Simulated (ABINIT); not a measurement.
# Quasiparticle gap of RbHO (P2_1/m) in ABINIT

How does a plane-wave GW calculation on RbHO (P2_1/m) run from the first input to the gap?

Program: ABINIT 10.8.3. Level of theory: LDA and many-body steps on it, plane waves. Results are calculated unless marked as measured.

## (1) The structure

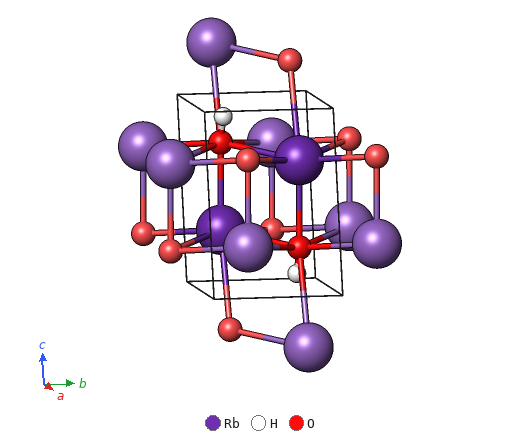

Start, viewed slightly off an axis; rubidium purple, hydrogen white, oxygen red. Some periodic images of atoms are drawn too.

The cell and positions are those that the Materials Project relaxed with its own functionals (PBE, PBE+U or r2SCAN), kept fixed.

## (2) Ground state

This step: ABINIT 10.8.3; DFT, LDA, plane waves, norm-conserving pseudopotentials.

The ground-state density comes first.

Input file run.abi:

```
acell 3*1.0 Angstrom
rprim 
  4.172359117500 0.000000000000 0.000000000000
  0.000000000000 4.156202050000 0.000000000000
  -1.455681873500 0.000000000000 5.771725941300
ntypat 3
znucl 37 1 8
natom 6
typat 1 1 2 2 3 3
xred 
  0.173336760000 0.250000000000 0.288281310000
  0.826663240000 0.750000000000 0.711718690000
  0.477848900000 0.250000000000 0.922349690000
  0.522151100000 0.750000000000 0.077650310000
  0.329041530000 0.250000000000 0.769892590000
  0.670958470000 0.750000000000 0.230107410000
pp_dirpath "pseudos"
pseudos "Rb.upf, H.upf, O.upf"
ecut 36
ngkpt 6 6 4
nshiftk 1
shiftk 0 0 0
kptopt 1
chksymbreak 0
nband 23
occopt 1
tolvrs 1e-10
nstep 60
prtwf 0
optforces 0
optstress 0
indata_prefix "in"
outdata_prefix "out"
tmpdata_prefix "tmp"
```

On the command line:

```bash
$ OMP_NUM_THREADS=1 mpirun -n 4 abinit run.abi > log
```

Numbers of over 12 decimals in the logs are rounded to 6 here.

Log:

```text
.Version 10.8.3 of ABINIT. v10.8.2 released Aug 2026.

 Symmetries : space group P2_1/m (# 11); Bravais mP (primitive monocl.)
================================================================================
 Values of the parameters that define the memory need of the present run
     intxc =       0    ionmov =       0      iscf =       7    lmnmax =       6
     lnmax =       6     mgfft =      64  mpssoang =       3    mqgrid =    3001
     natom =       6  nloc_mem =       1    nspden =       1   nspinor =       1
    nsppol =       1      nsym =       4    n1xccc =    2501    ntypat =       3
    occopt =       1   xclevel =       1
-    mband =          23        mffmem =           1         mkmem =          14
       mpw =        6992          nfft =      129600          nkpt =          56
================================================================================
  Rough estimation (10% accuracy) of disk space for files :
================================================================================

--------------------------------------------------------------------------------
------------- Echo of variables that govern the present computation ------------
--------------------------------------------------------------------------------
 -outvars: echo values of preprocessed input variables --------
            acell      1.8897261259E+00  1.8897261259E+00  1.8897261259E+00 Bohr

      chksymbreak           0
             ecut      3.60000000E+01 Hartree
-          fftalg         312

              ixc       -1012
              kpt      0.00000000E+00  0.00000000E+00  0.00000000E+00
                       1.66666667E-01  0.00000000E+00  0.00000000E+00
                       3.33333333E-01  0.00000000E+00  0.00000000E+00
                       5.00000000E-01  0.00000000E+00  0.00000000E+00
                       0.00000000E+00  1.66666667E-01  0.00000000E+00
                       1.66666667E-01  1.66666667E-01  0.00000000E+00
                       3.33333333E-01  1.66666667E-01  0.00000000E+00
                       5.00000000E-01  1.66666667E-01  0.00000000E+00
                       0.00000000E+00  3.33333333E-01  0.00000000E+00
   [... 39 further rows ...]
                       0.00000000E+00  3.33333333E-01  5.00000000E-01
                       1.66666667E-01  3.33333333E-01  5.00000000E-01
                       outvar_i_n : Printing only first  50 k-points.
         kptrlatt        6    0    0      0    6    0      0    0    4
          kptrlen      4.49941085E+01
P           mkmem          14
            natom           6
            nband          23
            ngfft          45      45      64
             nkpt          56
            nstep          60
             nsym           4
           ntypat           3
              occ      2.000000  2.000000  2.000000  2.000000  2.000000  2.000000
                       2.000000  2.000000  2.000000  2.000000  2.000000  2.000000
                       2.000000  2.000000  2.000000  2.000000  0.000000  0.000000
                       0.000000  0.000000  0.000000  0.000000  0.000000
        optforces           0
        optstress           0
            prtwf           0
            rprim      4.1723591175E+00  0.0000000000E+00  0.0000000000E+00
[...]
spgroup          11

           tolvrs      1.00000000E-10

             xred      1.7333676000E-01  2.5000000000E-01  2.8828131000E-01
[...]
znucl       37.00000    1.00000    8.00000

================================================================================

 chkinp: Checking input parameters for consistency.

================================================================================
== DATASET  1 ==================================================================
-   mpi_nproc: 4, omp_nthreads: 1 (-1 if OMP is not activated)

--- !DatasetInfo
iteration_state: {dtset: 1, }
dimensions: {natom: 6, nkpt: 56, mband: 23, nsppol: 1, nspinor: 1, nspden: 1, mpw: 6992, }
cutoff_energies: {ecut:  36.0, pawecutdg:  -1.0, }
electrons: {nelect:   3.20000000E+01, charge:   0.00000000E+00, occopt:   1.00000000E+00, tsmear:   1.00000000E-02, }

 Real(R)+Recip(G) space primitive vectors, cartesian coordinates (Bohr,Bohr^-1):
 R(1)=  7.8846160  0.0000000  0.0000000  G(1)=  0.1268293  0.0000000  0.0319875
 R(2)=  0.0000000  7.8540836  0.0000000  G(2)=  0.0000000  0.1273223  0.0000000
 R(3)= -2.7508401  0.0000000 10.9069813  G(3)=  0.0000000  0.0000000  0.0916844
 Unit cell volume ucvol=  6.7543045E+02 bohr^3
 Angles (23,13,12)=  9.00000000E+01  1.04155309E+02  9.00000000E+01 degrees

 getcut: wavevector=  0.0000  0.0000  0.0000  ngfft=  45  45  64
         ecut(hartree)=     36.000   => boxcut(ratio)=   2.06624

--- Pseudopotential description ------------------------------------------------
- Rb Generated using ONCVPSP code by D. R. Hamann
- 37.00000   9.00000  180309                  znucl, zion, pspdat
12 -1012 2 -1 2226                            pspcod,pspxc,lmax,lloc,mmax
     nproj     2     2     2
  pspatm : epsatm=   34.43095479
         --- l  ekb(1:nproj) -->
[...]
pspatm: atomic psp has been read  and splines computed

- H Generated using ONCVPSP code by D. R. Hamann
-  1.00000   1.00000  180309                  znucl, zion, pspdat
12 -1012 1 -1 1180                            pspcod,pspxc,lmax,lloc,mmax
     nproj     2     1     0
  pspatm : epsatm=    0.35439867
         --- l  ekb(1:nproj) -->
[...]
1   -0.275071
 pspatm: atomic psp has been read  and splines computed

- O Generated using ONCVPSP code by D. R. Hamann
-  8.00000   6.00000  201201                  znucl, zion, pspdat
12 -1012 2 -1 926                             pspcod,pspxc,lmax,lloc,mmax
     nproj     2     2     1
  pspatm : epsatm=    6.27558587
         --- l  ekb(1:nproj) -->
[...]
2   -1.033686
 pspatm: atomic psp has been read  and splines computed

   2.62790012E+03                                ecore*ucvol(ha*bohr**3)
--------------------------------------------------------------------------------

_setup2: Arith. and geom. avg. npw (full set) are    6968.368    6968.359

================================================================================

--- !BeginCycle
iteration_state: {dtset: 1, }
solver: {iscf: 7, nstep: 60, nline: 4, wfoptalg: 0, }
tolerances: {tolvrs: 1.00E-10, }

     iter   Etot(hartree)      deltaE(h)  residm     vres2
 ETOT  1  -88.076883542549    -8.808E+01 1.542E-01 1.731E+03
 ETOT  2  -87.894917120748     1.820E-01 5.372E-02 1.877E+03
 ETOT  3  -88.473981723217    -5.791E-01 9.672E-03 1.494E+02
 ETOT  4  -88.506564587744    -3.258E-02 7.835E-03 8.298E+00
 ETOT  5  -88.508525866880    -1.961E-03 4.097E-03 3.030E-01
 ETOT  6  -88.508602275581    -7.641E-05 2.709E-03 3.645E-03
 ETOT  7  -88.508602926286    -6.507E-07 4.219E-04 5.833E-04
 ETOT  8  -88.508603008334    -8.205E-08 2.703E-04 1.884E-05
 ETOT  9  -88.508603010924    -2.590E-09 1.471E-04 1.531E-06
 ETOT 10  -88.508603011115    -1.910E-10 9.473E-05 2.298E-08
 ETOT 11  -88.508603011119    -4.363E-12 1.505E-04 2.280E-09
 ETOT 12  -88.508603011120    -7.532E-13 9.028E-05 3.970E-10
 ETOT 13  -88.508603011119     7.390E-13 1.354E-04 1.463E-11

 At SCF step   13       vres2   =  1.46E-11 < tolvrs=  1.00E-10 =>converged.

--- !ResultsGS
iteration_state: {dtset: 1, }
comment   : Summary of ground state results
lattice_vectors:
- [  7.8846160,   0.0000000,   0.0000000, ]
- [  0.0000000,   7.8540836,   0.0000000, ]
- [ -2.7508401,   0.0000000,  10.9069813, ]
lattice_lengths: [   7.88462,    7.85408,   11.24853, ]
lattice_angles: [ 90.000, 104.155,  90.000, ] # degrees, (23, 13, 12)
lattice_volume:   6.7543045E+02
convergence: {deltae:  7.390E-13, res2:  1.463E-11, residm:  1.354E-04, diffor:  0.000E+00, }
etotal    :  -8.85086030E+01
entropy   :   0.00000000E+00
fermie    :  -9.66122946E-03
cartesian_stress_tensor: null
pressure_GPa: null
xred      :
- [  1.7334E-01,   2.5000E-01,   2.8828E-01, Rb]
- [  8.2666E-01,   7.5000E-01,   7.1172E-01, Rb]
- [  4.7785E-01,   2.5000E-01,   9.2235E-01,  H]
- [  5.2215E-01,   7.5000E-01,   7.7650E-02,  H]
- [  3.2904E-01,   2.5000E-01,   7.6989E-01,  O]
- [  6.7096E-01,   7.5000E-01,   2.3011E-01,  O]
cartesian_forces: null
force_length_stats: {min: null, max: null, mean: null, }

 Integrated electronic density in atomic spheres:
 ------------------------------------------------
 Atom  Sphere_radius  Integrated_density
[...]
================================================================================

 ----iterations are completed or convergence reached----

 Mean square residual over all n,k,spin=   28.062E-08; max=  13.537E-05
 reduced coordinates (array xred) for    6 atoms
[...]
0.826663240000      0.750000000000      0.711718690000
       0.477848900000      0.250000000000      0.922349690000
       0.522151100000      0.750000000000      0.077650310000
       0.329041530000      0.250000000000      0.769892590000
       0.670958470000      0.750000000000      0.230107410000
 rms dE/dt=  0.0000E+00; max dE/dt=  0.0000E+00; dE/dt below (all hartree)
    1       0.000000000000      0.000000000000      0.000000000000
    2       0.000000000000      0.000000000000      0.000000000000
    3       0.000000000000      0.000000000000      0.000000000000
    4       0.000000000000      0.000000000000      0.000000000000
    5       0.000000000000      0.000000000000      0.000000000000
    6       0.000000000000      0.000000000000      0.000000000000

 cartesian coordinates (angstrom) at end:
    1      0.303577     1.039051     1.663881
    2      2.413100     3.117152     4.107845
    3      0.651109     1.039051     5.323550
    4      2.065568     3.117152     0.448176
    5      0.252161     1.039051     4.443609
    6      2.464517     3.117152     1.328117
 length scales=  1.889726125908  1.889726125908  1.889726125908 bohr
              =  1.000000000000  1.000000000000  1.000000000000 angstroms
 prteigrs : about to open file out_EIG
 Fermi (or HOMO) energy (hartree) =  -0.00966   Average Vxc (hartree)=  -0.33231
 Eigenvalues (hartree) for nkpt=  56  k points:
 kpt#   1, nband= 23, wtk=  0.00694, kpt=  0.0000  0.0000  0.0000 (reduced coord)
  -0.92393   -0.91883   -0.62001   -0.61130   -0.36130   -0.34066   -0.33839   -0.33121
  -0.32815   -0.32678   -0.15724   -0.14608   -0.02346   -0.02224   -0.01516   -0.01188
   0.10066    0.17630    0.24466    0.26230    0.26243    0.27979    0.31083
 prteigrs : prtvol=0 or 1, do not print more k-points.

--- !EnergyTerms
iteration_state     : {dtset: 1, }
comment             : Components of total free energy in Hartree
kinetic             :  3.78076873457878E+01
hartree             :  1.93885611403202E+01
xc                  : -2.30372521427696E+01
Ewald energy        : -5.96494369626157E+01
psp_core            :  3.89070423178851E+00
local_psp           : -5.89938842637351E+01
non_local_psp       : -7.91498235989516E+00
total_energy        : -8.85086030111190E+01
total_energy_eV     : -2.40844178262776E+03
band_energy         : -1.10762856068435E+01

== END DATASET(S) ==============================================================
================================================================================

 -outvars: echo values of variables after computation  --------
           etotal     -8.8508603011E+01
            nband          23
             nkpt          56
          spgroup          11
 [... the other variables as echoed above ...]

 Calculation completed.
```

It took 1.8 min on 4 MPI ranks of Arm Neoverse V1, shared host; peak memory 0.48 GiB.

Numbers from this step:

```yaml
total_energy: -2408.4418 eV
gap: 3.002 eV
k_of_the_valence_top: 0, 0, 0.5
k_of_the_conduction_bottom: 0, 0, 0
least_direct_gap: 3.062 eV
```

The gap is indirect, with the least direct gap 0.06 eV higher.

(Part 1 of 3 ends here.)

[Paths, hosts, dates, memory and timing lines, banners, echoed tables and standing remarks are left out of the program output.]

[Logs are printed without paths, hosts, clocks, repeated set-up lines and the standing remarks that a program may print on its own settings, such as how far it seeks lower states.]

[Runs of the session that timed out or met a known fault of the program may be left out.]

[Hosts, paths, dates, database ids (printed as entryN), source tags and the programs' standing remarks are cut or masked in the printed files.]

[G0W0 gaps are taken among the corrected bands and points alone; a level outside them can change the order at an edge.]

[Where the unnamed code stands beside ABINIT at settings called matched, ABINIT's density can come from a denser mesh and the files from another edition; pairs whose starting gaps differed by over 0.03 eV were left out, so agreement reads better than it is.]
